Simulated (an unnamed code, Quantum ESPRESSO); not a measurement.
# BN (F-43m): phonons by linear response

Aim: the phonon dispersion of BN (F-43m), checked by a second program.

Calculated with Quantum ESPRESSO 7.5; DFT PBE, scalar-relativistic, plane waves, GBRV ultrasoft pseudopotentials.

The experiments to compare with:

“Equation of state of cubic boron nitride at high pressures and temperatures” (2007, arxiv:cond-mat/0702656) reports for BN, zinc blende, by single-crystal x-ray diffraction (micron-sized single crystals selected from powder, 295 K): lattice constant a (a at ambient conditions) 3.6152 ± 0.0002 Å.

For BN, zinc blende (cubic) (commercial high-pressure high-temperature grown grain, about 200 um), “Strong Confinment of optical fields using localised surface phonon polaritons in cubic Boron Nitride” (2018, arxiv:1812.11146) gives, by Raman scattering, 488 nm excitation: Raman mode (TO phonon at Gamma) 1056 cm⁻¹.

This is a report of a sequence of runs, with most program output left out.

**1. Starting point**

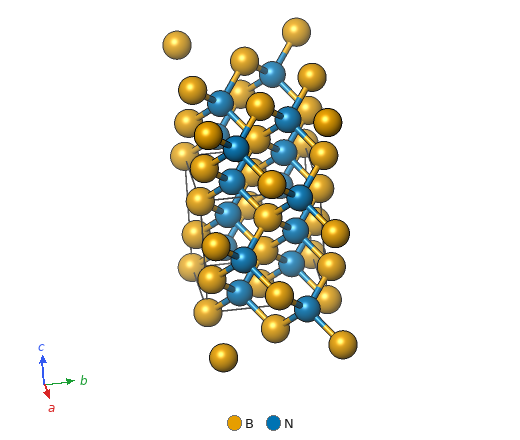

The starting structure, seen slightly off an axis (boron orange, nitrogen blue). 2×1×2 cells are drawn. This picture shows the conventional cell, with its axes. Bonds to atoms that aren't drawn are left out. Some periodic images of atoms are drawn too.

Coordinates:

```cif
data_structure
_symmetry_space_group_name_H-M 'F-43m'
_symmetry_Int_Tables_number 216
_cell_length_a 3.6260
_cell_length_b 3.6260
_cell_length_c 3.6260
_cell_angle_alpha 90.000
_cell_angle_beta 90.000
_cell_angle_gamma 90.000
_cell_volume 47.67
loop_
_atom_site_label
_atom_site_type_symbol
_atom_site_symmetry_multiplicity
_atom_site_Wyckoff_symbol
_atom_site_fract_x
_atom_site_fract_y
_atom_site_fract_z
_atom_site_occupancy
B1 B 4 a 0.00000 0.00000 0.00000 1
N1 N 4 c 0.75000 0.25000 0.75000 1
```

**2. A first look**

Before anything dear is run, a loose run with smearing shows whether this is a metal and how far the cell is from rest.

probe.in reads:

```
&control
   calculation = 'scf'
   prefix = 'x'
   outdir = './tmp'
   pseudo_dir = './pseudo'
   tprnfor = .true.
   tstress = .true.
   verbosity = 'high'
/
&system
   ibrav = 2
   celldm(1) = 6.85215071
   nat = 2
   ntyp = 2
   ecutwfc = 45.0
   ecutrho = 270.0
   occupations = 'smearing'
   smearing = 'gaussian'
   degauss = 0.01
/
&electrons
   conv_thr = 1.0d-07
   mixing_beta = 0.7
   electron_maxstep = 100
/
ATOMIC_SPECIES
 B      10.8100  B.upf
 N      14.0070  N.upf
ATOMIC_POSITIONS crystal
 B      0.000000000   0.000000000   0.000000000
 N      0.750000000   0.750000000   0.750000000
K_POINTS automatic
 8 8 8 0 0 0
```

The run is started by

```
OMP_NUM_THREADS=1 mpirun -n 4 pw.x -nk 4 -in probe.in > probe.out
```

Elapsed: 1.1 s, on 4 MPI ranks of Arm Neoverse V2, shared host; 4 s of CPU time.

Numbers from this step:

```yaml
volume_per_atom: 5.959 Å³
pressure: -0.506 GPa
gap_on_the_k_mesh: 4.465 eV
```

A gap of 4.5 eV opens on this mesh, so the crystal is taken as an insulator; the start stands at -0.51 GPa.

**3. Relaxing the cell and atoms**

The relaxation runs at a cutoff a fifth above that of the response, since stress converges more slowly with the basis than frequencies do. Forces and stress are brought to rest with tight thresholds.

relax.in reads:

```
&control
   calculation = 'vc-relax'
   prefix = 'x'
   outdir = './tmp'
   pseudo_dir = './pseudo'
   tprnfor = .true.
   tstress = .true.
   forc_conv_thr = 2.0d-05
   etot_conv_thr = 1.0d-07
   nstep = 40
/
&system
   ibrav = 2
   celldm(1) = 6.85215071
   nat = 2
   ntyp = 2
   ecutwfc = 54
   ecutrho = 324.0
   occupations = 'fixed'
   nbnd = 6
/
&electrons
   conv_thr = 1.0d-11
   mixing_beta = 0.7
   electron_maxstep = 100
/
&ions
/
&cell
   press_conv_thr = 0.2
/
ATOMIC_SPECIES
 B      10.8100  B.upf
 N      14.0070  N.upf
ATOMIC_POSITIONS crystal
 B      0.000000000   0.000000000   0.000000000
 N      0.750000000   0.750000000   0.750000000
K_POINTS automatic
 10 10 10 0 0 0
```

The run is started by

```
OMP_NUM_THREADS=1 mpirun -n 4 pw.x -nk 4 -in relax.in > relax.out
```

Wall time 3.9 s (4 MPI ranks); 15 s of CPU time.

Little changed from the start: no atom moved by 0.005 Å and no cell edge by 0.1 %.

The last row of the table of steps is pw.x's closing run on a basis chosen anew for the final cell, so its energy can jump.

This step gave:

```
volume per atom   : 5.947 Å³
pressure          : 0.001 GPa
gap on the k-mesh : 4.467 eV
```

The volume changes by -0.2 % from the cell with which this run began.

**4. Ground state**

Perturbation theory inherits every error of the wavefunctions, so the threshold is set near the limit of the arithmetic. With a gap, occupations are fixed, which also allows the response to an electric field.

scf.in reads:

```
&control
   calculation = 'scf'
   prefix = 'x'
   outdir = './tmp'
   pseudo_dir = './pseudo'
   tprnfor = .true.
   tstress = .true.
/
&system
   ibrav = 2
   celldm(1) = 6.84736768
   nat = 2
   ntyp = 2
   ecutwfc = 45.0
   ecutrho = 270.0
   occupations = 'fixed'
   nbnd = 6
/
&electrons
   conv_thr = 1.0d-12
   mixing_beta = 0.7
   electron_maxstep = 100
/
ATOMIC_SPECIES
 B      10.8100  B.upf
 N      14.0070  N.upf
ATOMIC_POSITIONS crystal
 B      0.000000000   0.000000000   0.000000000
 N      0.750000000   0.750000000   0.750000000
K_POINTS automatic
 12 12 12 0 0 0
```

The run is started by

```
OMP_NUM_THREADS=1 mpirun -n 4 pw.x -nk 4 -in scf.in > scf.out
```

Wall time 1.9 s (4 MPI ranks); 7.5 s of CPU time.

Read from the output:

| Item | Value |
| --- | --- |
| pressure | 0.272 GPa |

The cell stands at 0.27 GPa, close enough for stiff modes, while soft ones can move.

**5. Linear response on the mesh**

Linear response treats each wavevector in the unit cell, with no supercell; the 4×4×4 mesh fixes the range of the force constants to be had.

ph.in reads:

```
phonons
&inputph
   prefix = 'x'
   outdir = './tmp'
   fildyn = 'x.dyn'
   tr2_ph = 1.0d-18
   epsil = .true.
   ldisp = .true.
   nq1 = 4
   nq2 = 4
   nq3 = 4
/
```

The run is started by

```
OMP_NUM_THREADS=1 mpirun -n 4 ph.x -nk 4 -in ph.in > ph.out
```

Elapsed: 7.5 min, on 4 MPI ranks.

This step gave:

```yaml
miss_of_the_charge_sum_rule: 0.001500 e
largest_acoustic_frequency_at_the_zone_centre_before_the_sum_rule: 26.32 cm⁻¹
highest_optical_zone_centre_mode_no_lo_to_term: 1028 cm⁻¹
lowest_optical_zone_centre_mode: 1028 cm⁻¹
mean_high_frequency_dielectric_constant: 4.606
largest_born_charge_in_size_third_of_the_trace: 1.919 e
lowest_mode_on_the_q_mesh_acoustic_ones_at_the_zone_centre_apart: 350.8 cm⁻¹
```

Frequencies (cm⁻¹) at each irreducible wavevector; negative means imaginary. Frequencies by wavevector:

```tsv
q (fractions)	star	mode 1	mode 2	mode 3	mode 4	mode 5	mode 6
0 0 0	1	26.32	26.32	26.32	1028	1028	1028
0 0 0.25	8	350.8	350.8	621.6	995.7	995.7	1229
0 0 -0.5	4	484.3	484.3	955.8	966.9	966.9	1125
0 0.25 0.25	6	467.5	467.5	642.9	977	977	1240
0 0.25 -0.5	24	600	712.1	871.5	928.8	970.7	1111
0 0.25 -0.25	12	528.5	682.5	775.2	943.4	1005	1128
0 -0.5 -0.5	3	697	697	885.9	885.9	998.7	1140
0.25 -0.5 -0.25	6	772.1	802.2	863.1	950.2	964.2	988
```

Born charge (rows field, columns displacement), before the sum rule (e), principal values of the symmetric part by kind of site:

```tsv
atom	atoms with these values	low	middle	high	mean
B1	1	1.92	1.92	1.92	1.92
N2	1	-1.92	-1.92	-1.92	-1.92
```

In full for B1:

```
1.92 0.00 0.00
0.00 1.92 0.00
0.00 0.00 1.92
```

High-frequency dielectric tensor:

```
4.61 0.00 0.00
0.00 4.61 0.00
0.00 0.00 4.61
```

The acoustic modes at Γ come out as far as 26.3 cm⁻¹ from zero, where they should vanish, a sizeable error of basis and grid; the Born charges miss their sum rule by 0.0015 e, which is good.

**6. Fourier transform to real space**

The dynamical matrices of the mesh are Fourier-transformed to force constants in real space, after the long-range dipole part is taken out.

q2r.in reads:

```
&input
   fildyn = 'x.dyn'
   zasr = 'simple'
   flfrc = 'x.fc'
/
```

The run is started by

```
q2r.x < q2r.in > q2r.out
```

The job ended after 0.46 s (1 thread).

**7. Dispersion**

From the force constants any wavevector is cheap; points of the mesh come back as solved, but for the sum rule and, in polar crystals, the LO-TO term at Γ; the rest is interpolation.

matdyn.in reads:

```
&input
   asr = 'simple'
   flfrc = 'x.fc'
   flfrq = 'x.freq'
   flvec = 'x.modes'
   q_in_band_form = .true.
   q_in_cryst_coord = .true.
/
8
  0.0000000   0.0000000   0.0000000  12  ! GAMMA
 -0.0000000   0.5000000   0.5000000  12  ! X
 -0.0000000   0.6250000   0.3750000   1  ! U
 -0.3750000   0.3750000  -0.0000000  12  ! K
  0.0000000   0.0000000   0.0000000  12  ! GAMMA
 -0.0000000   0.5000000   0.0000000  12  ! L
 -0.2500000   0.5000000   0.2500000  12  ! W
 -0.0000000   0.5000000   0.5000000   1  ! X
```

The run is started by

```
matdyn.x -in matdyn.in > matdyn.out
```

Run time: 0.46 s. Hardware: 1 thread.

Numbers from this step:

```
lowest frequency on the path : 0 cm⁻¹
```

Matdyn.x, sum rule simple. Phonon branches along the path, in cm⁻¹:

```tsv
point	branch 1	branch 2	branch 3	branch 4	branch 5	branch 6
Γ	0	0	0	1027	1027	1264
X	696	696	885	885	999	1140
U	659	852	865	899	958	1066
jump to K	659	852	865	899	958	1066
Γ	0	0	0	1027	1027	1264
L	484	484	956	966	966	1124
W	771	802	863	950	964	988
X	696	696	885	885	999	1140
```

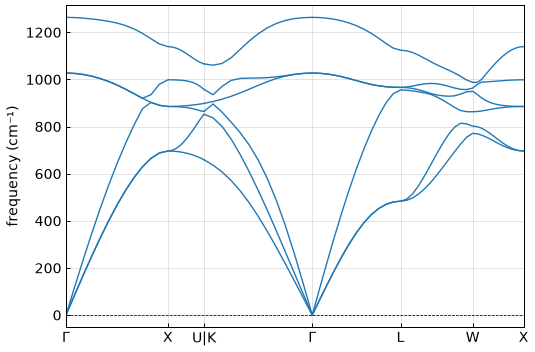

Phonon branches along the path.

All branches are real along the path.

**8. Sums over the zone**

Sums over the zone need many more wavevectors than were solved, so the interpolation is sampled on a dense mesh.

matdyn.in reads:

```
&input
   asr = 'simple'
   flfrc = 'x.fc'
   dos = .true.
   fldos = 'x.dos'
   nk1 = 22
   nk2 = 22
   nk3 = 22
   deltaE = 1.0
/
```

The run is started by

```
matdyn.x -in matdyn.in > matdyn.out
```

Elapsed: 22 s, on 1 thread.

This step gave:

```
share of modes beyond 3i cm⁻¹ on the dense interpolated mesh : 0
zero-point energy per atom                                   : 155.9 meV
heat capacity at 300 K                                       : 8.277 J/(mol atoms K)
vibrational entropy at 300 K                                 : 3.48 J/(mol atoms K)
```

The phonon density of states has structure finer than the step of the table below, so its rows give means over 50 cm⁻¹, whole bins alone (the curve runs from 0 to 1264 cm⁻¹). Peaks (cm⁻¹: height): total 872.0: 0.0135, 984.0: 0.0327, 1064.0: 0.00656; B 984.0: 0.0180, 1064.0: 0.00406; N 872.0: 0.00964, 928.0: 0.00889, 984.0: 0.0147, 1064.0: 0.0025.

Tetrahedra. The phonon density of states by wavenumber; means over each step; values in 1/cm⁻¹/cell:

```tsv
wavenumber (cm⁻¹)	total	B	N
50	1.0e-5	3.3e-6	5.2e-6
100	7.7e-5	3.3e-5	4.2e-5
150	1.9e-4	8.7e-5	1.1e-4
200	3.6e-4	1.6e-4	2.0e-4
250	5.9e-4	2.6e-4	3.3e-4
300	9.0e-4	4.0e-4	5.1e-4
350	0.00133	5.8e-4	7.5e-4
400	0.00196	8.6e-4	0.00109
450	0.00302	0.00133	0.00169
500	0.00504	0.00221	0.00283
550	0.00564	0.00250	0.00314
600	0.00607	0.00273	0.00334
650	0.00655	0.00299	0.00356
700	0.00626	0.00291	0.00335
750	0.00475	0.00211	0.00264
800	0.00476	0.00197	0.00279
850	0.00552	0.00187	0.00365
900	0.0120	0.00540	0.00655
950	0.0185	0.00976	0.00869
1000	0.0167	0.00916	0.00756
1050	0.00383	0.00234	0.00149
1100	0.00553	0.00375	0.00179
1150	0.00460	0.00305	0.00155
1200	0.00376	0.00230	0.00145
```

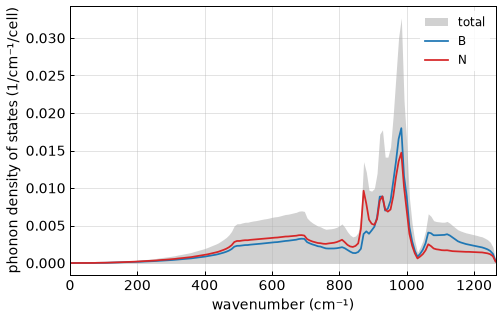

Phonon density of states against wavenumber.

Harmonic thermodynamic functions per atom, summed over the density of states scaled to three modes an atom; melting is ignored. Thermodynamic functions:

```tsv
T (K)	F_vib (meV/atom)	S (J/mol-atom/K)	C_V (J/mol-atom/K)
0	155.9	0	0
50	155.9	0.011	0.037
100	155.8	0.118	0.412
200	155.3	1.17	3.486
300	153	3.48	8.277
400	147.8	6.468	12.53
500	139.5	9.62	15.66
600	128	12.68	17.86
700	113.3	15.56	19.42
800	95.77	18.23	20.54
900	75.58	20.7	21.36
1000	52.92	22.98	21.98
```

At 300 K the heat capacity has reached 33 % of the Dulong-Petit value.

**9. Zone-centre analysis**

A rigid shift of the crystal must cost nothing, but grids and finite bases break this; the acoustic sum rule is imposed before the matrix is diagonalised again. With Born charges the intensities follow, and the static dielectric tensor.

dynmat.in reads:

```
&input
   fildyn = 'x.dyn1'
   asr = 'simple'
   fileig = 'dynmat.eig'
   lperm = .true.
/
```

The run is started by

```
dynmat.x -in dynmat.in > dynmat.out
```

Run time: 0.45 s. Hardware: 1 thread.

This step gave:

```
highest optical zone-centre mode (no LO-TO term) : 1027 cm⁻¹
lowest optical zone-centre mode                  : 1027 cm⁻¹
mean static dielectric constant                  : 6.970
```

Unit eigenvectors of the mass-weighted matrix after the sum rule; no LO-TO term. Modes at Γ, with each element's share of the kinetic energy:

```tsv
mode	frequency (cm⁻¹)	symmetry	B %	N %
1	0.0	acoustic	44	56
2	0.0	acoustic	44	56
3	0.0	acoustic	44	56
4	1027.3	T2	56	44
5	1027.3	T2	56	44
6	1027.3	T2	56	44
```

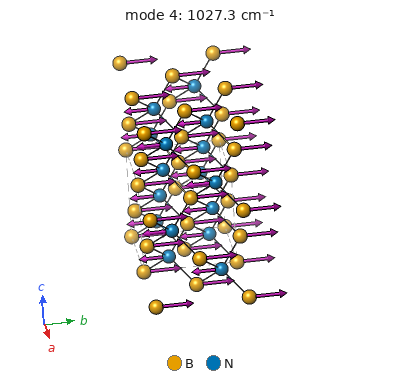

Displacement patterns of mode 4 at Γ; arrows are exaggerated. Bonds to atoms that aren't drawn are left out. 2×1×2 conventional cells are drawn. Some periodic images of atoms are drawn too.

Degenerate modes summed, no LO-TO term. Lines of the infrared spectrum (strongest = 100):

```tsv
position (cm⁻¹)	lines merged	label	IR intensity, relative
1027	3	T2	100
```

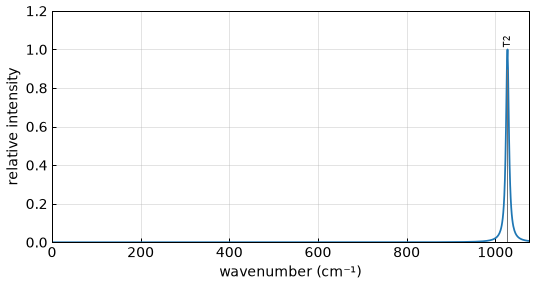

The infrared spectrum, broadened with Lorentzians of width 8 cm⁻¹; bars mark the lines.

Static dielectric tensor (ions relaxed, fixed cell):

```
6.97 0.00 0.00
0.00 6.97 0.00
0.00 0.00 6.97
```

The rule also moves an optical mode by 0.4 cm⁻¹.

**10. Sum rules set otherwise (asr no)**

Without the rule the raw error of the acoustic modes shows.

dynmat.in reads:

```
&input
   fildyn = 'x.dyn1'
   asr = 'no'
   fileig = 'dynmat.eig'
   lperm = .true.
/
```

The run is started by

```
dynmat.x -in dynmat.in > dynmat.out
```

Wall time 0.45 s (1 thread).

Read from the output:

- highest optical zone-centre mode (no LO-TO term): 1028 cm⁻¹
- lowest optical zone-centre mode: 1028 cm⁻¹

Zone-centre frequencies as printed; negative means imaginary. Modes:

```tsv
mode	frequency (cm⁻¹)
1	26.32
2	26.32
3	26.32
4	1028
5	1028
6	1028
```

Against the first rule no mode moves by more than 26.4 cm⁻¹.

**11. Sum rules set otherwise: a sum rule for molecules or wires on a crystal**

This rule also removes rotations, which suits wires and not a crystal; it is tried to see the harm.

dynmat.in reads:

```
&input
   fildyn = 'x.dyn1'
   asr = 'one-dim'
   fileig = 'dynmat.eig'
   lperm = .true.
/
```

The run is started by

```
dynmat.x -in dynmat.in > dynmat.out
```

Run time: 0.45 s. Hardware: 1 thread.

The program raised no error, yet the settings are not those of a careful run.

The fault: a sum rule for molecules or wires on a crystal; 1 optical mode is projected out to zero frequency, as if it were a rotation, and the static dielectric tensor is spoilt.

For a crystal the rule has to be 'simple' or 'crystal'.

Zone-centre frequencies as printed; negative means imaginary. Modes:

```tsv
mode	frequency (cm⁻¹)
1	0
2	0
3	0
4	0
5	1028
6	1028
```

**12. The LO-TO splitting (1 0 0)**

A longitudinal polar mode sets up a macroscopic field that stiffens it; the term hangs on the direction from which q goes to zero.

dynmat.in reads:

```
&input
   fildyn = 'x.dyn1'
   asr = 'simple'
   fileig = 'dynmat.eig'
   q(1) = 1.0
   q(2) = 0.0
   q(3) = 0.0
/
```

The run is started by

```
dynmat.x -in dynmat.in > dynmat.out
```

Wall time 0.45 s (1 thread).

This step gave:

```
highest mode moved by the LO-TO term : 1264 cm⁻¹
```

Zone-centre frequencies as printed; negative means imaginary. Modes:

```tsv
mode	frequency (cm⁻¹)
1	0
2	0
3	0
4	1027
5	1027
6	1264
```

The field moves one mode, from 1027 to 1264 cm⁻¹; the others stay.

**13. The dispersion under another sum rule (asr all)**

The sum rule corrects the force constants themselves, so it can shift branches at any wavevector, low ones most.

matdyn.in reads:

```
&input
   asr = 'all'
   flfrc = 'x.fc'
   flfrq = 'x.freq'
   flvec = 'x.modes'
   q_in_band_form = .true.
   q_in_cryst_coord = .true.
/
8
  0.0000000   0.0000000   0.0000000   8  ! GAMMA
 -0.0000000   0.5000000   0.5000000   8  ! X
 -0.0000000   0.6250000   0.3750000   1  ! U
 -0.3750000   0.3750000  -0.0000000   8  ! K
  0.0000000   0.0000000   0.0000000   8  ! GAMMA
 -0.0000000   0.5000000   0.0000000   8  ! L
 -0.2500000   0.5000000   0.2500000   8  ! W
 -0.0000000   0.5000000   0.5000000   1  ! X
```

The run is started by

```
matdyn.x -in matdyn.in > matdyn.out
```

The job ended after 0.47 s (1 thread).

At the labelled points the branches move by no more than 0.8 cm⁻¹. The log warns that this rule wants the long-range part of the force constants stored apart (write_lr, read_lr) in a polar crystal, which was not done.

**14. A changed mass**

Force constants don't depend on the masses, so an isotope effect costs no new response.

matdyn.in reads:

```
&input
   asr = 'simple'
   flfrc = 'x.fc'
   flfrq = 'x.freq'
   flvec = 'x.modes'
   q_in_band_form = .true.
   q_in_cryst_coord = .true.
   amass(1) = 21.62
   amass(2) = 14.007
/
8
  0.0000000   0.0000000   0.0000000   8  ! GAMMA
 -0.0000000   0.5000000   0.5000000   8  ! X
 -0.0000000   0.6250000   0.3750000   1  ! U
 -0.3750000   0.3750000  -0.0000000   8  ! K
  0.0000000   0.0000000   0.0000000   8  ! GAMMA
 -0.0000000   0.5000000   0.0000000   8  ! L
 -0.2500000   0.5000000   0.2500000   8  ! W
 -0.0000000   0.5000000   0.5000000   1  ! X
```

The run is started by

```
matdyn.x -in matdyn.in > matdyn.out
```

Wall time 0.46 s (1 thread).

[end of part 1 of 2]

[Host names and launcher messages were left out of these logs when they were recorded.]

[Logs are printed without paths, hosts, clocks, repeated set-up lines and the standing remarks that a program may print on its own settings, such as how far it seeks lower states.]

[Hosts, paths, dates, database ids (printed as entryN), source tags and the programs' standing remarks are cut or masked in the printed files.]
